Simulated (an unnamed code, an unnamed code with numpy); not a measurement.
# AlAs: Seebeck coefficient, 600 K against p-type doping, fitted and tested on a withheld row

System: AlAs, 1 Al and 1 As in the cell, space group F-43m. Cell as run: a = 4.003, b = 4.003, c = 4.003 Å, angles 60.0, 60.0, 60.0°, 2 atoms. From the study “AlAs: band edges, effective masses and transport”.

Method: DFT PBE, scalar-relativistic, plane waves, norm-conserving pseudopotentials (unnamed code). Settings shared by all rows: cutoff 1142.88 eV, Gaussian occupations. The valence top is 3-fold degenerate, so holes have several branches whose masses depend on direction. Spin–orbit coupling, left out here, would split a branch off, which lowers the hole density of states and the p-type Seebeck coefficient. Semilocal functionals usually give gaps that are too small, and light masses that are too light along with them. Spin–orbit coupling is left out, which can shift and split bands of the heavier elements. The cell is held at the given size, where this functional leaves a pressure of 2.6 GPa; gaps, masses and elastic constants belong to that cell.

Boltzmann transport in rigid bands with a constant relaxation time, without phonon drag. Mean of the diagonal.

Results; the value marked ? is withheld:

| p-type doping (cm⁻³) | Seebeck coefficient, 600 K (μV/K) |
| --- | --- |
| 1.000e17 | 868.4 |
| 1.000e18 | 670.0 |
| 3.000e18 | 575.3 |
| 1.000e19 | 471.7 |
| 3.000e19 | ? |
| 1.000e20 | 274.9 |
| 3.000e20 | 184.6 |
| 1.000e21 | 101.6 |

**Question.** What Seebeck coefficient, 600 K should the row at p-type doping = 3.000e19 cm⁻³ hold? Fit a suitable law to the other rows.

**Law.** For a non-degenerate semiconductor the Seebeck coefficient moves by (k/e) ln 10 = 198 μV/K for each decade of carriers, a straight line in log10 n. Only rows with |S| over 200 μV/K (a picked bound, near the onset of degeneracy) and past any maximum of |S| are used. In symbols, S = c0 + c1 log10 n, with Seebeck coefficient, 600 K in μV/K.

**Fit.** Least squares on 5 rows: the means are 18.4954 for log10 n and 572.06 for the value; the sums about the means are Sxx = 5.00042 and Sxy = -989.475. So c1 = Sxy/Sxx = -197.878 and c0 = 572.06 − c1 × 18.4954 = 4231.9.

| p-type doping (cm⁻³) | log10 n | computed | fit | computed − fit |
| --- | --- | --- | --- | --- |
| 1.000e17 | 17 | 868.4 | 867.97 | 0.43 |
| 1.000e18 | 18 | 670.0 | 670.10 | -0.10 |
| 3.000e18 | 18.477 | 575.3 | 575.71 | -0.41 |
| 1.000e19 | 19 | 471.7 | 472.22 | -0.52 |
| 1.000e20 | 20 | 274.9 | 274.34 | 0.56 |

The slope is -198 μV/K a decade, 100 % of the non-degenerate 198.

**Prediction.** At p-type doping = 3.000e19 cm⁻³, log10 n = 19.477, so the law predicts 377.83 μV/K. The computed value is 377.4 μV/K, 0.43 below the prediction (0.1 % of it). The row lies between fitted rows, so this is an interpolation. The miss is about equal to the rms residual of the fit, 0.43.

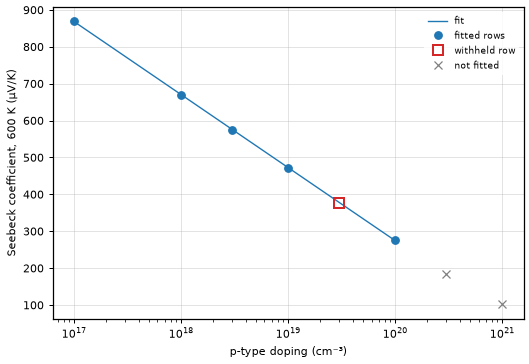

The rows, the fitted law and the withheld row.

Measured cost of this study's runs, whether or not they are used above (unnamed code, PBE, AlAs, 2 atoms, cutoff 1142.9 eV), all on 4 threads of Intel Xeon at 2.50GHz (Skylake/Cascade Lake), shared host:

| run | k-mesh | dense mesh | wall time |
| --- | --- | --- | --- |
| SCF | 6×6×6 | – | 11 s |
| SCF | 8×8×8 | – | 13 s |
| SCF, dense-mesh levels and bands, from a saved state | 8×8×8 | 16×16×16 | 28 s |
| SCF and states at listed k-points, from a saved state | 8×8×8 | – | 36 s |

Each time is that of one step. Some steps read the files of earlier runs, which need not all be listed here.

[Hosts, paths, dates, database ids (printed as entryN), source tags and the programs' standing remarks are cut or masked in the printed files.]
